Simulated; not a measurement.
# Neighbours in MnS, shell by shell

MnS (space group Pm3̄m, No. 221), with a = 2.975 Å. The picture shows the structure after relaxing cell and atoms with PBEsol.

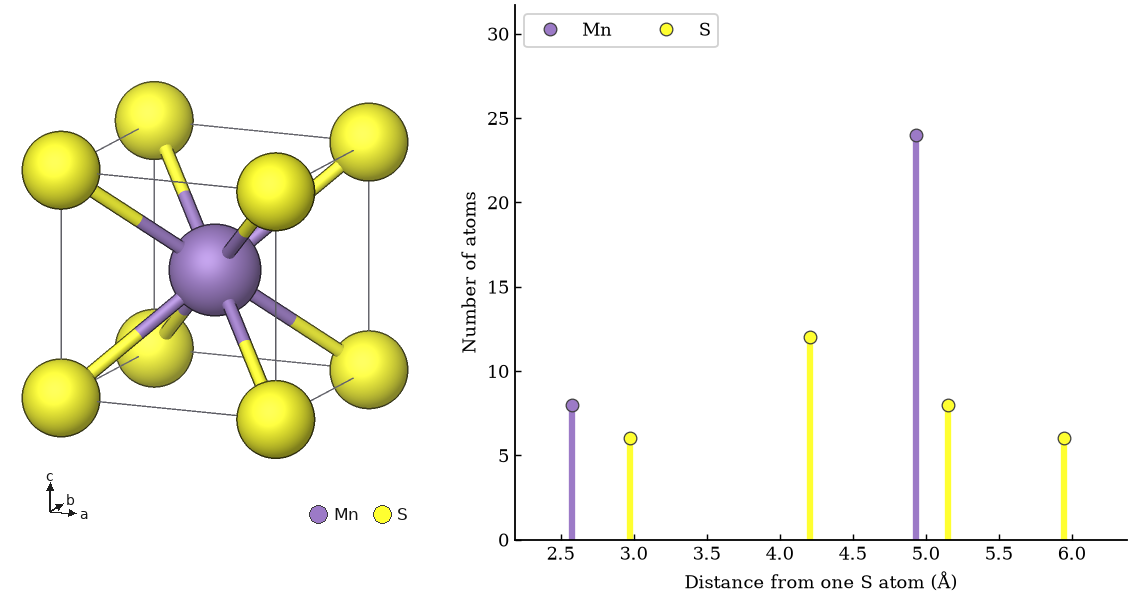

Counting outward from one S, the atoms come in shells: 8 Mn at 2.58 Å, 6 S at 2.98 Å, 12 S at 4.21 Å and 24 Mn at 4.93 Å. These are the distances at which a pair distribution function of the crystal peaks. The nearest other S atoms lie 2.98 Å away, 1.15 times as far as the first shell.

| distance (Å) | element | atoms |
| --- | --- | --- |
| 2.577 | Mn | 8 |
| 2.975 | S | 6 |
| 4.207 | S | 12 |
| 4.934 | Mn | 24 |
| 5.153 | S | 8 |
| 5.950 | S | 6 |

The structure is taken as given: this run doesn't tell whether it is the form that the compound takes at room conditions.

Cost of the run (cell relaxation, PBEsol, spin-polarised, MnS, 4 atoms, k-mesh 16×16×16, cutoff 420 eV): 22 s of wall time on 4 threads of Arm Neoverse V1, shared host.
